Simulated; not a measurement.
# Vibrational modes of Se

Selenium (Se) in the trigonal space group P3₂21, with a = 3.940 Å and c = 5.120 Å. Drawn is one of the zone-centre modes. The arrows give direction and relative size of each atom's displacement. Modes computed with LDA by linear response (a plane-wave cutoff of 1170 eV and 6 × 6 × 6 k-points).

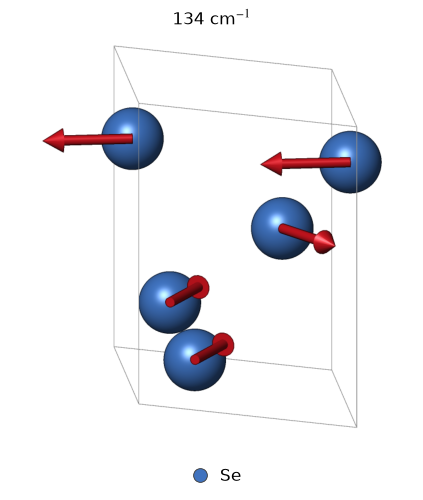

The mode at 134 cm⁻¹. It absorbs infrared light.

Measured cost: 2.5 min on 8 threads of Arm Neoverse V1, shared host (DFPT phonons, LDA, Se, 3 atoms, k-mesh 6×6×6, cutoff 1170.1 eV).
